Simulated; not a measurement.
# Structure of MgCd

MgCd (space group Pmma, No. 51), with a = 4.934 Å, b = 3.209 Å and c = 5.186 Å. This is the relaxed structure, by PBEsol.

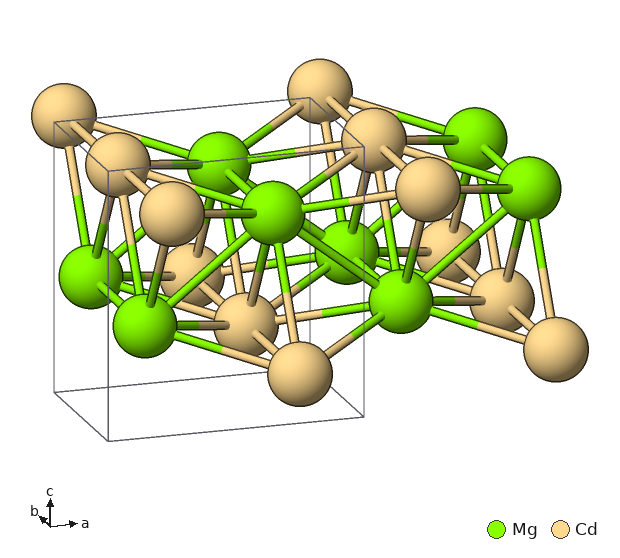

The frame is the conventional cell.

Each Mg has eight Cd and four Mg neighbours, 3.02–3.21 Å away, at the corners of a distorted anticuboctahedron. Each Cd has eight Mg and four Cd neighbours, ten at 3.02–3.10 Å and two at 3.21 Å, at the corners of a distorted anticuboctahedron.

The conventional cell holds 2 formula units in 82.1 Å³, which makes a density of 5.53 g/cm³. The run says nothing on whether this crystal structure is the stable one.

The run (cell relaxation, PBEsol, MgCd, 4 atoms, k-mesh 8×12×8, cutoff 420 eV) took 73 s on 1 thread of Arm Neoverse V2, shared host.
